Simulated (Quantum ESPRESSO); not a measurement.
# Zone-centre vibrations of BaTe

BaTe (space group Fm3̄m, No. 225); a = 6.857 Å. The modes were computed with LDA in Quantum ESPRESSO (a plane-wave cutoff of 925 eV and 6 × 6 × 6 k-points), at the computed lattice constants. Each line is drawn with a width of 4 cm⁻¹, chosen for the plot; the lines are those of transverse modes, and the longitudinal ones of polar modes lie higher.

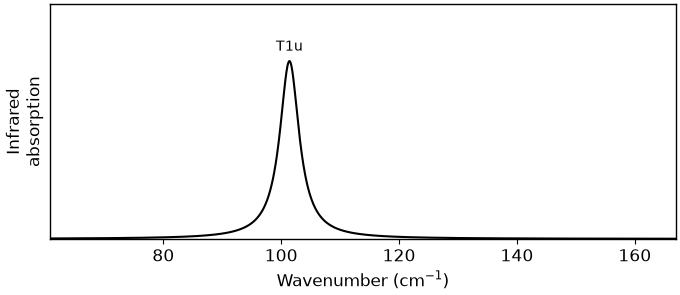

With two atoms in the primitive cell there are 3 optical modes. The two transverse ones lie at 101.4 cm⁻¹; the longitudinal one is lifted by its electric field.

Measured cost of this study's runs, whether or not they are used above (LDA, BaTe, 2 atoms, k-mesh 6×6×6, cutoff 68 Ry), on shared hosts:

| program | run | hardware | wall time |
| --- | --- | --- | --- |
| Quantum ESPRESSO's pw.x | SCF | 4 MPI ranks of Arm Neoverse V2 | 6.7 s |
| Quantum ESPRESSO's ph.x | phonons by linear response | 4 MPI ranks of Arm Neoverse V2 | 7.5 min |
| Quantum ESPRESSO's dynmat.x | zone-centre modes, IR and Raman | 1 thread of Arm Neoverse V2 | 0.47 s |

Each time is that of one step. Some steps read the files of earlier runs, which need not all be listed here.

[This study's Quantum ESPRESSO runs used a patched development version (8.0dev).]
